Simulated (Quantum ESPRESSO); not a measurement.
# The crystal structure of NbCo₂

NbCo₂ in the cubic space group Fd3̄m, with a = 6.589 Å. This is the relaxed structure, by LDA in Quantum ESPRESSO.

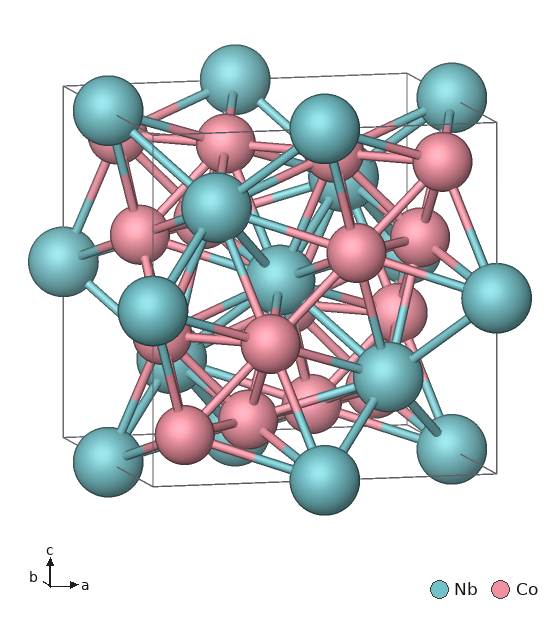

The frame is the conventional cell.

Around each Nb lie twelve Co and four Nb, twelve at 2.73 Å and four at 2.85 Å. Around each Co lie six Co and six Nb, at the corners of a distorted icosahedron, six at 2.33 Å and six at 2.73 Å.

With 8 formula units in a cell of 286.1 Å³ the density is 9.79 g/cm³.

Cost of the run (Quantum ESPRESSO's pw.x, cell relaxation, LDA, spin-polarised, NbCo2, 6 atoms, k-mesh 6×6×6, cutoff 1306.1 eV): 7.4 min of wall time on 4 MPI ranks of Arm Neoverse V2, shared host.

[This study's Quantum ESPRESSO runs used version 7.5.]
